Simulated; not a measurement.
Run report: Ta$_{2}$C, geometry relaxation (part 1 of 2)

System: Ta$_{2}$C (P-3m1, 3 atoms in the cell).
Method: DFT LDA, scalar-relativistic, plane waves, PAW, no spin polarisation.

The structure derives from an entry of the Crystallography Open Database. It belongs to a series of runs on one base structure; here: volume × 1.04. Figures and captions count atoms from 1; the log counts them from 0 in places.

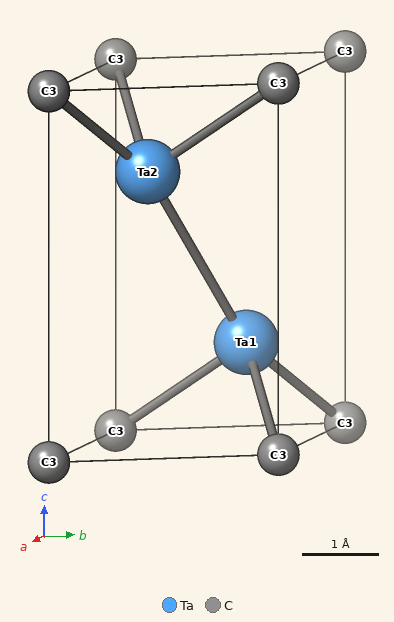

*The structure as given in the input (ball-and-stick view of the cell of the calculation, seen slightly off an axis; atoms are numbered from 1 in the order of the input). An atom can appear more than once, as a periodic image.*

Input file
```yaml
crystal:
  lattice:
    - [3.1177341844, -1.0e-10, 0.0]
    - [-1.5588670921, 2.700037006, 0.0]
    - [0.0, 0.0, 4.950402377]
  atoms:
    - { symbol: Ta, position: [0.3333333333, 0.6666666667, 0.2522325789] }
    - { symbol: Ta, position: [0.6666666667, 0.3333333333, 0.7477674211] }
    - { symbol: C, position: [0.0, 0.0, 0.0] }
basis:
  ecutwfc: 420
  ecutrho_ratio: 4
kpoints:
  mp_grid: { grid: [8, 8, 6] }
hamiltonian:
  xc: lda
scf:
  occupations: { method: gaussian, width: 0.05 }
output:
  forces: true
  stress: true
  eigenvalues: true
relax:
  f_tol: 0.01
  max_steps: 40
  cell: { stress_tol: 0.1, fix: [volume] }
```

Launched with:
```bash
dft run input.yaml --threads 4 --pin off --max-ram 8192MiB --backend cpu --events-out ev --progress --plain --runs-dir out
```

What the program printed
```
Engine: dft, aarch64-unknown-linux-gnu
Pseudopotentials: kind: paw
Pseudopotential: Ta, paw, valence charge 13, recommended cutoff 420 eV (normal), Ta.paw
Pseudopotential: C, paw, valence charge 4, recommended cutoff 420 eV (normal), C.paw
Functional definition: SPW92
  exchange = slater_x
  correlation = pw_c
Crystal: 3 atoms, lattice volume = 41.672 Å³
Basis set: ecut = 420 eV, 809 PW (Γ)
Bands: 19, of which v1, the nominal top of the filled ones, is band 15 counted from 1 (14 counted from 0)
Symmetry: 12 space group operations
Space group: P-3m1 (ITA 164), of the structure as read, at distance tolerance 3.5e-5 Å
k-points: 50 of 384
Non-local potential: Ta, projectors of the file, l = 0: 3, l = 1: 2, l = 2: 2, l = 3: 1
Non-local potential: C, projectors of the file, l = 0: 2, l = 1: 2, l = 2: 1
PAW form: soft (Blöchl's): semilocal exchange-correlation on the pseudo side does not see the compensation charge
PAW frozen core: Ta, regenerated for the run's functional, and the local potential with it (the file was generated under x = pbe(κ = 0.804, μ = 0.2195149727645171), c = pbe(β = 0.06672455060314922))
PAW frozen core: C, regenerated for the run's functional, and the local potential with it (the file was generated under x = pbe(κ = 0.804, μ = 0.2195149727645171), c = pbe(β = 0.06672455060314922))
PAW one-centre angular grid: Ta, 590 points (default); XC on 64 Gauss nodes
PAW one-centre angular grid: C, 110 points (default); XC on 64 Gauss nodes
Initial density: superposition of atomic densities (neutral atoms: chi_scale 0, normalization atom), corrected by the library's trained network
Initial wavefunctions: pseudopotential atomic-orbital guess
Functional: x = slater, c = lda
SCF iter   1: F=—  HF=-19610.103748 eV  |F-HF|=—  |Δ(HF+E_count)|=         —  Δρ=6.52e-3  dr2=1.11e-2  ethr=1.77e-3  ⟨swp⟩=5.8  Hψ=4350  notcnv=0
preconditioner: auto → none  [insulator: Δε(μ)=0.070 eV  Ē_g=7.017 eV  σ=0.050 eV  W_gap=0.64  n_scr=10 (ndim 8)  ℏωp=21.5 eV  f_vac=0.000  D(μ)=0.51/eV (n_scr^D=2)  ε∞_Penn≈10.4]
SCF iter   2: F=—  HF=-19610.100487 eV  |F-HF|=—  |Δ(HF+E_count)|=   3.26e-3  Δρ=2.79e-3  dr2=1.64e-3  ethr=3.72e-5  ⟨swp⟩=2.2  Hψ=1880  notcnv=0
SCF iter   3: F=—  HF=-19610.100299 eV  |F-HF|=—  |Δ(HF+E_count)|=   1.88e-4  Δρ=6.77e-4  dr2=4.46e-4  ethr=5.47e-6  ⟨swp⟩=2.0  Hψ=1388  notcnv=0
SCF iter   4: F=—  HF=-19610.100194 eV  |F-HF|=—  |Δ(HF+E_count)|=   1.05e-4  Δρ=2.50e-4  dr2=1.66e-5  ethr=1.49e-6  ⟨swp⟩=2.0  Hψ=1373  notcnv=0
SCF iter   5: F=—  HF=-19610.100194 eV  |F-HF|=—  |Δ(HF+E_count)|=   7.58e-7  Δρ=5.90e-5  dr2=6.98e-7  ethr=5.55e-8  ⟨swp⟩=2.0  Hψ=1205  notcnv=0
SCF iter   6: F=-19610.100194 eV  HF=-19610.100194 eV  |F-HF|=1.59e-9  |Δ(HF+E_count)|=   2.38e-8  Δρ=8.46e-6  dr2=1.20e-8  ethr=3.33e-10  ⟨swp⟩=5.9  Hψ=3978  notcnv=0
SCF 1 converged in 6 iterations: F = -19610.100194 eV  dr2 = 1.20e-8
  greatest PAW one-centre occupation: 1.000 electrons in one spin orbital (limit 2), on the Ta atom at site 1 (counted from 0), in its partial waves of l = 0
relax step   1: F+E_penalty+E_count = -19610.10019371 eV  Δ(F+E_penalty+E_count) = +0.000e0 eV  max|allowed force component| = 1.735e-1 eV/Å  Δτ_max = 0.0000 Å  P = -10.529 GPa  Ω = 41.672 Å³  fix = [volume]  reactions: volume -10.529 GPa  (6 SCF iters, dr2 threshold 1.00e-7 eV, accepted)
Initial density: handed on by an earlier stage of this run
Initial wavefunctions: those handed on with the density
iter 1 solved again at ethr=2.39e-5 eV; its pass at ethr=3.10e-3 eV (dr2=7.17e-3 eV) is discarded
SCF iter   1: F=—  HF=-19610.101075 eV  |F-HF|=—  |Δ(HF+E_count)|=         —  Δρ=2.45e-3  dr2=6.35e-3  ethr=2.39e-5  ⟨swp⟩=1.3  Hψ=5039  notcnv=0
preconditioner: auto → none  [insulator: Δε(μ)=0.093 eV  Ē_g=7.060 eV  σ=0.050 eV  W_gap=0.75  n_scr=10 (ndim 8)  ℏωp=21.5 eV  f_vac=0.000  D(μ)=0.39/eV (n_scr^D=2)  ε∞_Penn≈10.3]
SCF iter   2: F=—  HF=-19610.099908 eV  |F-HF|=—  |Δ(HF+E_count)|=   1.17e-3  Δρ=8.88e-4  dr2=1.01e-3  ethr=2.12e-5  ⟨swp⟩=2.0  Hψ=1342  notcnv=0
SCF iter   3: F=—  HF=-19610.099655 eV  |F-HF|=—  |Δ(HF+E_count)|=   2.53e-4  Δρ=4.05e-4  dr2=3.16e-5  ethr=3.36e-6  ⟨swp⟩=2.1  Hψ=1370  notcnv=0
SCF iter   4: F=—  HF=-19610.099652 eV  |F-HF|=—  |Δ(HF+E_count)|=   2.94e-6  Δρ=1.02e-4  dr2=1.22e-6  ethr=1.05e-7  ⟨swp⟩=2.1  Hψ=1273  notcnv=0
iter 5 did not close the SCF: its close was put off for the readings that it lacked (scf_convergence_deferred on its scf_iter line)
SCF iter   5: F=-19610.099652 eV  HF=-19610.099652 eV  |F-HF|=7.93e-10  |Δ(HF+E_count)|=   9.54e-8  Δρ=1.20e-5  dr2=1.46e-8  ethr=4.06e-9  ⟨swp⟩=1.6  Hψ=1218  notcnv=0
SCF iter   6: F=-19610.099652 eV  HF=-19610.099652 eV  |F-HF|=7.28e-11  |Δ(HF+E_count)|=   3.00e-9  Δρ=1.15e-6  dr2=1.83e-10  ethr=4.86e-11  ⟨swp⟩=1.6  Hψ=3114  notcnv=0
SCF 2 converged in 6 iterations: F = -19610.099652 eV  dr2 = 1.83e-10
relax step   2: F+E_penalty+E_count = -19610.09965235 eV  Δ(F+E_penalty+E_count) = +5.414e-4 eV  max|allowed force component| = 2.114e-1 eV/Å  Δτ_max = 0.0134 Å  P = -9.579 GPa  Ω = 41.672 Å³  energy of the carried Pulay correction = +1.421e-15 eV  fix = [volume]  (6 SCF iters, dr2 threshold 3.00e-7 eV, rejected (line search))
iter 1 solved again at ethr=6.57e-6 eV; its pass at ethr=3.10e-3 eV (dr2=1.97e-3 eV) is discarded
SCF iter   1: F=—  HF=-19610.101549 eV  |F-HF|=—  |Δ(HF+E_count)|=         —  Δρ=1.37e-3  dr2=1.83e-3  ethr=6.57e-6  ⟨swp⟩=2.6  Hψ=5681  notcnv=0
preconditioner: auto → none  [insulator: Δε(μ)=0.084 eV  Ē_g=7.022 eV  σ=0.050 eV  W_gap=0.72  n_scr=10 (ndim 8)  ℏωp=21.5 eV  f_vac=0.000  D(μ)=0.41/eV (n_scr^D=2)  ε∞_Penn≈10.4]
SCF iter   2: F=—  HF=-19610.101223 eV  |F-HF|=—  |Δ(HF+E_count)|=   3.26e-4  Δρ=4.88e-4  dr2=2.93e-4  ethr=6.10e-6  ⟨swp⟩=2.0  Hψ=1325  notcnv=0
SCF iter   3: F=—  HF=-19610.101151 eV  |F-HF|=—  |Δ(HF+E_count)|=   7.22e-5  Δρ=2.25e-4  dr2=9.47e-6  ethr=9.78e-7  ⟨swp⟩=2.0  Hψ=1401  notcnv=0
SCF iter   4: F=—  HF=-19610.101147 eV  |F-HF|=—  |Δ(HF+E_count)|=   3.43e-6  Δρ=6.14e-5  dr2=4.53e-7  ethr=3.16e-8  ⟨swp⟩=2.5  Hψ=1372  notcnv=0
SCF iter   5: F=—  HF=-19610.101151 eV  |F-HF|=—  |Δ(HF+E_count)|=   3.70e-6  Δρ=8.04e-6  dr2=6.36e-9  ethr=1.51e-9  ⟨swp⟩=1.6  Hψ=1270  notcnv=0
SCF iter   6: F=-19610.101151 eV  HF=-19610.101151 eV  |F-HF|=2.91e-11  |Δ(HF+E_count)|=  9.68e-10  Δρ=8.43e-7  dr2=1.02e-10  ethr=1.00e-12  ⟨swp⟩=3.5  Hψ=4086  notcnv=0
SCF 3 converged in 6 iterations: F = -19610.101151 eV  dr2 = 1.02e-10
relax step   3: F+E_penalty+E_count = -19610.10115105 eV  Δ(F+E_penalty+E_count) = -9.573e-4 eV  max|allowed force component| = 3.610e-3 eV/Å  Δτ_max = 0.0060 Å  P = -10.102 GPa  Ω = 41.672 Å³  energy of the carried Pulay correction = +1.754e-17 eV  fix = [volume]  reactions: volume -10.102 GPa  (6 SCF iters, accepted)
iter 1 solved again at ethr=6.19e-8 eV; its pass at ethr=3.10e-3 eV (dr2=1.86e-5 eV) is discarded
SCF iter   1: F=—  HF=-19610.101115 eV  |F-HF|=—  |Δ(HF+E_count)|=         —  Δρ=2.99e-4  dr2=3.37e-5  ethr=6.19e-8  ⟨swp⟩=3.2  Hψ=6242  notcnv=0
preconditioner: auto → none  [insulator: Δε(μ)=0.084 eV  Ē_g=7.032 eV  σ=0.050 eV  W_gap=0.72  n_scr=10 (ndim 8)  ℏωp=21.5 eV  f_vac=0.000  D(μ)=0.40/eV (n_scr^D=2)  ε∞_Penn≈10.4]
SCF iter   2: F=—  HF=-19610.101102 eV  |F-HF|=—  |Δ(HF+E_count)|=   1.27e-5  Δρ=9.31e-5  dr2=2.07e-6  ethr=6.19e-8  ⟨swp⟩=2.5  Hψ=1480  notcnv=0
iter 3 did not close the SCF: its close was put off for the readings that it lacked (scf_convergence_deferred on its scf_iter line)
SCF iter   3: F=-19610.101101 eV  HF=-19610.101101 eV  |F-HF|=6.22e-8  |Δ(HF+E_count)|=   6.07e-7  Δρ=2.25e-5  dr2=1.24e-7  ethr=6.89e-9  ⟨swp⟩=2.7  Hψ=1561  notcnv=0
iter 4 did not close the SCF: its close was put off for the readings that it lacked (scf_convergence_deferred on its scf_iter line)
SCF iter   4: F=-19610.101101 eV  HF=-19610.101101 eV  |F-HF|=2.37e-8  |Δ(HF+E_count)|=   4.86e-9  Δρ=8.48e-6  dr2=3.30e-8  ethr=4.14e-10  ⟨swp⟩=2.0  Hψ=1373  notcnv=0
iter 5 did not close the SCF: its close was put off for the readings that it lacked (scf_convergence_deferred on its scf_iter line)
SCF iter   5: F=-19610.101101 eV  HF=-19610.101101 eV  |F-HF|=5.28e-10  |Δ(HF+E_count)|=   5.41e-9  Δρ=2.90e-6  dr2=1.53e-9  ethr=1.10e-10  ⟨swp⟩=2.0  Hψ=1288  notcnv=0
SCF iter   6: F=-19610.101101 eV  HF=-19610.101101 eV  |F-HF|=7.28e-12  |Δ(HF+E_count)|=  4.73e-11  Δρ=6.08e-7  dr2=5.76e-11  ethr=5.10e-12  ⟨swp⟩=1.2  Hψ=2328  notcnv=0
SCF 4 converged in 6 iterations: F = -19610.101101 eV  dr2 = 5.76e-11
relax step   4: F+E_penalty+E_count = -19610.10110126 eV  Δ(F+E_penalty+E_count) = +4.979e-5 eV  max|allowed force component| = 1.963e-2 eV/Å  Δτ_max = 0.0008 Å  P = -10.066 GPa  Ω = 41.672 Å³  energy of the carried Pulay correction = +1.754e-17 eV  fix = [volume]  (6 SCF iters, dr2 threshold 3.00e-7 eV, rejected (line search))
iter 1 solved again at ethr=5.46e-8 eV; its pass at ethr=3.10e-3 eV (dr2=1.64e-5 eV) is discarded
SCF iter   1: F=—  HF=-19610.101247 eV  |F-HF|=—  |Δ(HF+E_count)|=         —  Δρ=2.02e-4  dr2=1.97e-5  ethr=5.46e-8  ⟨swp⟩=3.0  Hψ=5983  notcnv=0
preconditioner: auto → none  [insulator: Δε(μ)=0.088 eV  Ē_g=7.029 eV  σ=0.050 eV  W_gap=0.73  n_scr=10 (ndim 8)  ℏωp=21.5 eV  f_vac=0.000  D(μ)=0.40/eV (n_scr^D=2)  ε∞_Penn≈10.4]
SCF iter   2: F=—  HF=-19610.101241 eV  |F-HF|=—  |Δ(HF+E_count)|=   5.58e-6  Δρ=6.15e-5  dr2=1.75e-6  ethr=5.46e-8  ⟨swp⟩=2.0  Hψ=1297  notcnv=0
SCF iter   3: F=—  HF=-19610.101245 eV  |F-HF|=—  |Δ(HF+E_count)|=   3.79e-6  Δρ=2.96e-5  dr2=4.15e-7  ethr=5.85e-9  ⟨swp⟩=2.0  Hψ=1520  notcnv=0
SCF iter   4: F=—  HF=-19610.101245 eV  |F-HF|=—  |Δ(HF+E_count)|=   8.53e-8  Δρ=1.01e-5  dr2=1.23e-8  ethr=1.38e-9  ⟨swp⟩=2.0  Hψ=1240  notcnv=0
SCF iter   5: F=—  HF=-19610.101245 eV  |F-HF|=—  |Δ(HF+E_count)|=   1.15e-9  Δρ=1.53e-6  dr2=3.46e-10  ethr=4.09e-11  ⟨swp⟩=2.5  Hψ=1336  notcnv=0
SCF iter   6: F=-19610.101245 eV  HF=-19610.101245 eV  |F-HF|=3.64e-12  |Δ(HF+E_count)|=  2.91e-11  Δρ=1.68e-7  dr2=3.85e-12  ethr=1.00e-12  ⟨swp⟩=4.6  Hψ=3325  notcnv=0
SCF 5 converged in 6 iterations: F = -19610.101245 eV  dr2 = 3.85e-12
relax step   5: F+E_penalty+E_count = -19610.10124504 eV  Δ(F+E_penalty+E_count) = -9.399e-5 eV  max|allowed force component| = 7.321e-5 eV/Å  Δτ_max = 0.0000 Å  P = -10.113 GPa  Ω = 41.672 Å³  fix = [volume]  reactions: volume -10.113 GPa  (6 SCF iters, accepted)
Initial wavefunctions: pseudopotential atomic-orbital guess (no wavefunctions were taken with the density)
iter 1 solved again at ethr=1.35e-7 eV; its pass at ethr=3.10e-3 eV (dr2=4.05e-5 eV) is discarded
```

Timing: the LDA fixed-volume relaxation behind this (3 atoms in its input) needed 4.2 s (wall time) on 4 threads of Arm Neoverse V2, with a peak memory of 0.35 GiB. The host was shared with other jobs. The program was a development build.
